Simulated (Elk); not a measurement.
## Electronic structure of magnetic TiAg

Aim: the bands and densities of states of TiAg in the lowest state of several starts.

Calculated with Elk 11.2.3 (patched build); PBEsol; all-electron APW+lo, Dirac cores, scalar-relativistic bands.

**1. Set-up**

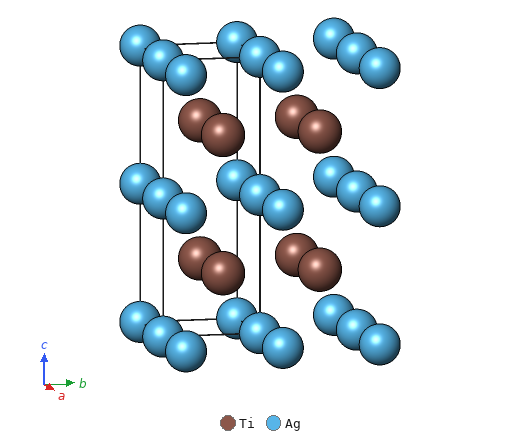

The cell as given, slightly off an axis (titanium brown, silver blue). 2×2×1 cells are drawn. Some periodic images of atoms are drawn too.

As a file:

```cif
data_structure
_symmetry_space_group_name_H-M 'P 1'
_symmetry_Int_Tables_number 1
_cell_length_a 2.9020
_cell_length_b 2.9020
_cell_length_c 8.1540
_cell_angle_alpha 90.000
_cell_angle_beta 90.000
_cell_angle_gamma 90.000
_cell_volume 68.67
loop_
_atom_site_label
_atom_site_type_symbol
_atom_site_fract_x
_atom_site_fract_y
_atom_site_fract_z
_atom_site_occupancy
Ti1 Ti 0.50000 0.50000 0.25000 1
Ti2 Ti 0.50000 0.50000 0.75000 1
Ag3 Ag 0.00000 0.00000 0.00000 1
Ag4 Ag 0.00000 0.00000 0.50000 1
```

**2. The magnetic state**

Bands and densities of states are read from a converged potential, so the magnetic state comes first.

This is the lowest of the starts that converged (antiferro q=(0,0,1/2) +-). Its cell is doubled, so bands are folded, the special points are those of the doubled cell and densities of states count per doubled cell.

Moments are seeded by fields in the spheres (the last three columns under atoms), set against the wanted direction and reduced each loop.

File elk.in:

```
tasks
  0

xctype
  22

rgkmax
  7.0

nempty
  12

swidth
  0.003

reducebf
  0.5

epsengy
  1e-05

maxscl
  100

lmaxi
  2

spinpol
  .true.

sppath
  './'

avec
  5.48398521366 0.00000000000 0.00000000000
  0.00000000000 5.48398521366 0.00000000000
  0.00000000000 0.00000000000 15.40882682020

atoms
  2
  'Ti.in'
  2
  0.5000000000 0.5000000000 0.2500000000   0.000000 0.000000 -0.030000
  0.5000000000 0.5000000000 0.7500000000   0.000000 0.000000 0.030000
  'Ag.in'
  2
  0.0000000000 0.0000000000 0.0000000000   0.000000 0.000000 0.000000
  0.0000000000 0.0000000000 0.5000000000   0.000000 0.000000 0.000000

ngridk
  8 8 4
```

Launch:

```sh
$ OMP_NUM_THREADS=4 elk
```

Numbers of over 12 decimals in the logs are rounded to 6 here.

The log of the run:

```text
┌─────────────────────────┐
│ Elk code version 11.2.3 │
└─────────────────────────┘

All units are atomic (Hartree, Bohr, etc.)

┌─────────────────────────────────────────────────┐
│ Ground-state run starting from atomic densities │
└─────────────────────────────────────────────────┘

Lattice vectors :
   5.483985214       0.000000000       0.000000000
   0.000000000       5.483985214       0.000000000
   0.000000000       0.000000000       15.40882682

Species : 1 (Ti)
 parameters loaded from : Ti.in
 name : titanium
 nuclear charge    :   -22.00000000
 electronic charge :    22.00000000
 atomic mass :    87256.20317
 muffin-tin radius :    2.400000000
 number of radial points in muffin-tin :    993
 inner part over the whole radius :   0.9985722337E-02
 number on inner part of muffin-tin    :    699
 approximate nuclear radius :   0.6805665174E-04
 number of mesh points to nuclear radius :    325
 atomic positions (lattice), magnetic fields (Cartesian) :
  1 :   0.00000000  0.00000000  0.00000000    0.00000000  0.00000000 -0.03000000
  2 :   0.00000000  0.00000000  0.50000000    0.00000000  0.00000000  0.03000000

Species : 2 (Ag)
 parameters loaded from : Ag.in
 name : silver
 nuclear charge    :   -47.00000000
 electronic charge :    47.00000000
 atomic mass :    196631.6998
 muffin-tin radius :    2.600000000
 number of radial points in muffin-tin :   1193
 inner part over the whole radius :   0.9869554211E-02
 number on inner part of muffin-tin    :    849
 approximate nuclear radius :   0.8648227117E-04
 number of mesh points to nuclear radius :    425
 atomic positions (lattice), magnetic fields (Cartesian) :
  1 :   0.50000000  0.50000000 -0.25000000    0.00000000  0.00000000  0.00000000
  2 :   0.50000000  0.50000000  0.25000000    0.00000000  0.00000000  0.00000000

Total number of atoms per unit cell :    4
Total muffin-tin volume :    263.0560249
 ratio of muffin-tin to unit cell volume :   0.5676571711

Spin treatment :
 spin-polarised
 global magnetic field (Cartesian) :    0.000000000       0.000000000       0.000000000
 collinear magnetisation in z-direction

Number of Bravais lattice symmetries :   16
Number of crystal symmetries         :   32
Crystal has inversion symmetry
Real symmetric eigensolver will be used

k-point grid :      8     8     4
k-point offset :    0.000000000       0.000000000       0.000000000
k-point set is reduced with full crystal symmetry group
Total number of k-points :       45

Muffin-tin radius times maximum |G+k| :    7.000000000
 using average radius
Maximum |G+k| for APW functions       :    2.800000000
Maximum (1/2)|G+k|²                   :    3.920000000
Maximum |G| for potential and density :    12.00000000
Constant for pseudocharge density :    8
 order of it for each species :   15  15
 order of it for pair densities of each species (exact exchange by exxq0 0: 15) :    9  11
Radial integration step length :    1

G-vector grid sizes :     21    21    60
Number of G-vectors :    13551

Maximum angular momentum used for
 APW functions            :    8
 outer part of muffin-tin :    6
 inner part of muffin-tin :    2

Number of empty states         :     48
Total number of valence states :    160
Total number of core states    :     76

Third-order local-orbitals added for an l without core states : T
Total number of local-orbitals :     72

Exchange-correlation functional :     22     0     0
 PBEsol, Phys. Rev. Lett. 100, 136406 (2008)
 gradient requirement :    1
 generalised gradient approximation (GGA)

Smearing type :    3
 Fermi-Dirac
Smearing width :   0.3000000000E-02
Effective electronic temperature (K) :    947.3250744

Mixing type :    3
 Broyden mixing, J. Phys. A: Math. Gen. 17, L317 (1984)

Kohn-Sham potential initialised from atomic data

┌──────────────────────────────┐
│ Self-consistent loop started │
└──────────────────────────────┘

┌─────────────────┐
│ Loop number : 1 │
└─────────────────┘

Energies :
 Fermi                       :     0.172820
 sum of occupied eigenvalues :     -7363.9406205591
 electron kinetic            :      12820.567735483
 core electron kinetic       :      12310.515383578
 Coulomb                     :     -24780.980918908
 Coulomb potential           :     -19733.396607636
 nuclear-nuclear             :     -1501.9436225287
 electron-nuclear            :     -26870.296114508
 Hartree                     :      3591.2588181292
 Madelung                    :     -14914.282615090
 xc potential                :     -451.04135212598
 xc effective B-field        :    -0.39539570702912E-01
 external B-field            :      0.000000
 exchange                    :     -366.92107619439
 correlation                 :     -7.873121
 electron entropic           :    -0.37647024600972E-02
 total energy                :     -12335.211145000
 (external B-field energy excluded from total)

Density of states at Fermi energy :    129.6009847
 (states/Hartree/unit cell)

Estimated indirect band gap :   0.6690706937E-03
 from k-point 6 to k-point 43
Estimated direct band gap   :   0.4342117058E-02
 at k-point 11

Charges :
 core                        :    76.00000000
 valence                     :    62.00000000
 interstitial                :    5.918898902
 muffin-tins (core leakage)
  species : 1 (Ti)
   atom 1                    :    20.67934007     ( -0.2204005671E-06)
   atom 2                    :    20.67934007     ( -0.2204005671E-06)
  species : 2 (Ag)
   atom 1                    :    45.36121048     ( -0.3321877671E-06)
   atom 2                    :    45.36121048     ( -0.3321877671E-06)
 total in muffin-tins        :    132.0811011
 total calculated charge     :    138.0017662
 total charge                :    138.0000000
 error                       :   0.1766176726E-02

Moments :
 interstitial                :  -0.3771562127E-17
 muffin-tins
  species : 1 (Ti)
   atom 1                    :   0.9891659842
   atom 2                    :  -0.9891659842
  species : 2 (Ag)
   atom 1                    :  -0.1673904392E-21
   atom 2                    :  -0.1673904392E-21
 total in muffin-tins        :   0.4440888751E-15
 total moment                :   0.4403173129E-15

[... earlier loops left out ...]

┌──────────────────┐
│ Loop number : 25 │
└──────────────────┘

Energies :
 Fermi                       :     0.270437
 sum of occupied eigenvalues :     -7360.8050900949
 electron kinetic            :      12841.981675715
 core electron kinetic       :      12310.778310541
 Coulomb                     :     -24801.041752811
 Coulomb potential           :     -19708.780338730
 nuclear-nuclear             :     -1501.9436225287
 electron-nuclear            :     -26935.402623683
 Hartree                     :      3636.3044934011
 Madelung                    :     -14946.651583446
 xc potential                :     -493.99415883604
 xc effective B-field        :    -0.12268294732618E-01
 external B-field            :      0.000000
 exchange                    :     -368.35060587749
 correlation                 :     -7.890084
 electron entropic           :    -0.38718975859942E-02
 total energy                :     -12335.304639080
 (external B-field energy excluded from total)

Density of states at Fermi energy :    129.0172010
 (states/Hartree/unit cell)

Estimated indirect band gap :   0.7316717948E-03
 from k-point 5 to k-point 3
Estimated direct band gap   :   0.1293492923E-02
 at k-point 5

Charges :
 core                        :    76.00000000
 valence                     :    62.00000000
 interstitial                :    5.255096066
 muffin-tins (core leakage)
  species : 1 (Ti)
   atom 1                    :    20.24746141     ( -0.2204206790E-06)
   atom 2                    :    20.24746141     ( -0.2204206790E-06)
  species : 2 (Ag)
   atom 1                    :    46.12499056     ( -0.3322784821E-06)
   atom 2                    :    46.12499056     ( -0.3322784821E-06)
 total in muffin-tins        :    132.7449039
 total calculated charge     :    138.0017292
 total charge                :    138.0000000
 error                       :   0.1729178099E-02

Moments :
 interstitial                :   0.2477272255E-16
 muffin-tins
  species : 1 (Ti)
   atom 1                    :   0.4491329236
   atom 2                    :  -0.4491329236
  species : 2 (Ag)
   atom 1                    :   0.9714728509E-22
   atom 2                    :   0.9714728509E-22
 total in muffin-tins        :   0.1942945702E-21
 total moment                :   0.2477291685E-16

┌──────────────────────────────┐
│ Self-consistent loop stopped │
└──────────────────────────────┘

Wrote STATE.OUT
```

The job ended after 4.1 min (4 threads of Arm Neoverse V1, shared host; peak memory 0.52 GiB).

Spin moment in the muffin-tin sphere by atom:

| atom | spin moment in the muffin-tin sphere (μB) |
| --- | --- |
| Ti1 | 0.449 |
| Ti2 | -0.449 |
| Ag3 | 0.000 |
| Ag4 | 0.000 |

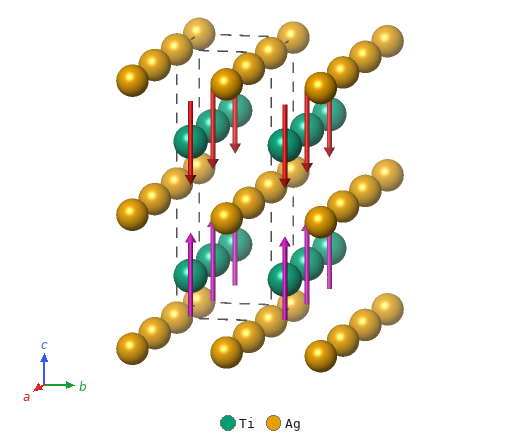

Spin moment in the muffin-tin sphere as arrows, the longest 0.449 μB. Up and down stand for the sign. Arrows give size and sign along the axis of quantisation, drawn up and down the page. The two directions have two colours. 3×2×1 cells are drawn. Some periodic images of atoms are drawn too.

This step gave:

```
density of states at the Fermi level : 4.741 states/eV/cell
moment between the spheres           : 0 μB
magnetization                        : 0 μB
final state                          : antiferromagnetic
```

**3. Bands and density of states**

The potential is kept. Point names follow a standard table for this cell's lattice and can differ from other conventions. The density of states is interpolated from the levels on the mesh (so its value at the Fermi level can differ from the smeared one of the ground-state run), and the bands are solved anew along a path of special points.

Changes to elk.in since step 2:

```diff
@@ -1,3 +1,5 @@
 tasks
-  0
+  10
+  20
+  15
 
@@ -42,4 +44,4 @@
   2
-  0.5000000000 0.5000000000 0.2500000000   0.000000 0.000000 -0.030000
-  0.5000000000 0.5000000000 0.7500000000   0.000000 0.000000 0.030000
+  0.5000000000 0.5000000000 0.2500000000   0.000000 0.000000 -0.000030
+  0.5000000000 0.5000000000 0.7500000000   0.000000 0.000000 0.000030
   'Ag.in'
@@ -51 +53,15 @@
   8 8 4
+
+wplot
+  300 60 1
+  -0.35000 0.25000
+
+plot1d
+  7 84
+  0.00000000 0.00000000 0.00000000
+  0.00000000 0.50000000 0.00000000
+  0.50000000 0.50000000 0.00000000
+  0.00000000 0.00000000 0.00000000
+  0.00000000 0.00000000 0.50000000
+  0.00000000 0.50000000 0.50000000
+  0.50000000 0.50000000 0.50000000
```

Launch:

```sh
$ OMP_NUM_THREADS=4 elk
```

The log of the run:

```text
┌─────────────────────────────────┐
│ Elk code version 11.2.3 started │
└─────────────────────────────────┘

Info(readinput): the functional depends on the density's gradient
 muffin-tin radial points multiplied by    2.00000
 (not where nrmtscf is given)

┌───────────────────┐
│ Current task : 10 │
└───────────────────┘

Info(findsymcrys): atomic basis shift (lattice) :
  0.5000000000      0.5000000000      0.7500000000
See GEOMETRY.OUT for new atomic positions

Info(writedos):
 Total density of states written to TDOS.OUT

 Partial density of states written to PDOS_Sss_Aaaaa.OUT
 for all species and atoms

 Spin-quantisation axis :    0.000000000       0.000000000       1.000000000

 Eigenvalues of a random matrix symmetrised with the site
 symmetries in the Yₗₘ basis written to ELMIREP.OUT for all
 species and atoms. Degenerate eigenvalues correspond to
 irreducible representations of each site symmetry group

 Interstitial density of states written to IDOS.OUT

 Fermi energy is at zero in plots

 DOS units are states/Hartree/unit cell

┌───────────────────┐
│ Current task : 20 │
└───────────────────┘

Info(bandstr):
 Band structure plot written to BAND.OUT

 Fermi energy is at zero in plot

 Vertex location lines written to BANDLINES.OUT

┌───────────────────┐
│ Current task : 15 │
└───────────────────┘

Info(writelsj):
 muffin-tin L, S and J expectation values written to LSJ.OUT

┌──────────────────┐
│ Elk code stopped │
└──────────────────┘
```

The job ended after 63 s (4 threads; peak memory 0.55 GiB; 3.2 min of CPU time).

Electronic bands along the path, in eV, zero at the Fermi level; # counts the bands kept:

| point | up #14 | up #15 | up #16 | up #18 | down #14 | down #15 | down #16 | down #18 |
| --- | --- | --- | --- | --- | --- | --- | --- | --- |
| Γ | -1.07 | -0.28 | -0.18 | 1.53 | -1.07 | -0.28 | -0.18 | 1.53 |
| X | -0.72 | -0.60 | -0.53 | 0.02 | -0.72 | -0.60 | -0.53 | 0.02 |
| M | -0.81 | 1.39 | 1.39 | 1.75 | -0.81 | 1.39 | 1.39 | 1.75 |
| Γ | -1.07 | -0.28 | -0.18 | 1.53 | -1.07 | -0.28 | -0.18 | 1.53 |
| Z | -1.44 | -1.06 | -0.34 | 1.19 | -1.44 | -1.06 | -0.34 | 1.19 |
| R | -1.21 | -0.50 | -0.27 | 0.04 | -1.21 | -0.50 | -0.27 | 0.04 |
| A | -0.43 | -0.25 | -0.25 | 1.98 | -0.43 | -0.25 | -0.25 | 1.98 |

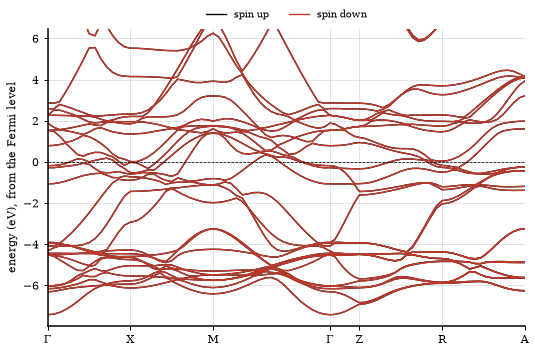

Electronic bands along the path; the two colours are the two spins.

The density of states has structure finer than the step of the table below, so its rows give means over 1 eV, whole bins alone (the curve runs from -9.52 to 6.75 eV). Peaks (eV: height): up = down -5.6: 7.64, -5.1: 6.45, -4.6: 7.86, 1.9: 5.09; Ti1 d up -0.3: 0.902, 1.6: 2.07, 1.8: 2.30; Ti1 d down 0.2: 0.996, 2.2: 2.07; Ag3 d up -5.6: 3.10, -5.1: 2.67, -4.6: 3.50; Ag3 d down -5.6: 3.10, -5.1: 2.67, -4.6: 3.50.

Density of states against energy, zero at the Fermi level; means over each step; values in states/eV/cell:

| energy (eV) | up = down | Ti1 d up | Ti1 d down | Ag3 d up | Ag3 d down |
| --- | --- | --- | --- | --- | --- |
| -8 | 0 | 0 | 0 | 0 | 0 |
| -7 | 0.121 | 2.1e-4 | 2.8e-4 | 0.00503 | 0.00503 |
| -6 | 3.52 | 0.0371 | 0.0306 | 1.30 | 1.30 |
| -5 | 5.36 | 0.0617 | 0.0545 | 2.26 | 2.26 |
| -4 | 1.81 | 0.0203 | 0.0181 | 0.713 | 0.713 |
| -3 | 0.562 | 0.0317 | 0.0231 | 0.0735 | 0.0734 |
| -2 | 0.768 | 0.118 | 0.0668 | 0.0632 | 0.0632 |
| -1 | 1.67 | 0.478 | 0.255 | 0.0801 | 0.0801 |
| 0 | 2.59 | 0.773 | 0.738 | 0.0910 | 0.0909 |
| 1 | 1.76 | 0.646 | 0.617 | 0.0457 | 0.0456 |
| 2 | 3.46 | 1.35 | 1.40 | 0.0780 | 0.0781 |
| 3 | 0.959 | 0.248 | 0.388 | 0.0275 | 0.0275 |
| 4 | 0.772 | 0.178 | 0.260 | 0.0195 | 0.0195 |
| 5 | 0.594 | 0.109 | 0.143 | 0.0172 | 0.0172 |
| 6 | 0.593 | 0.0974 | 0.106 | 0.0170 | 0.0170 |

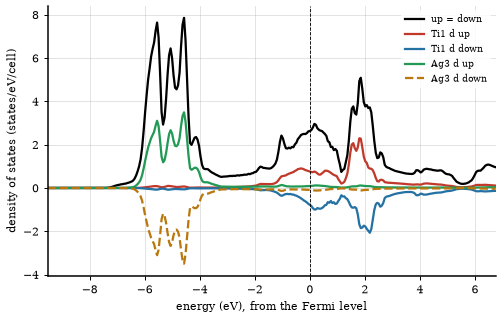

Density of states against energy. Down spins are drawn negative.

**4. Results**

```
state          : antiferromagnetic
largest moment : 0.449 μB
```

Right at the Fermi level (the table gives means over its steps) the density of states is 2.6 states/eV a cell for spin up and 2.6 for spin down. Within the window shown, the centres of the Ti1 d states of the two spins lie 0.41 eV apart, a rough measure of the splitting of the spins. The state is the lowest of the starts that converged. These are Kohn–Sham levels without spin–orbit coupling.

[Logs and program files are shortened in this print: banners, set-up blocks, solver, clock and traceback lines can be left out without a mark of their own.]

[Logs are printed without paths, hosts, clocks, repeated set-up lines and the standing remarks that a program may print on its own settings, such as how far it seeks lower states.]

[Hosts, paths, dates, database ids (printed as entryN), source tags and the programs' standing remarks are cut or masked in the printed files.]

[Where a cell is said to come from a database of computed structures, the database is the Materials Project.]
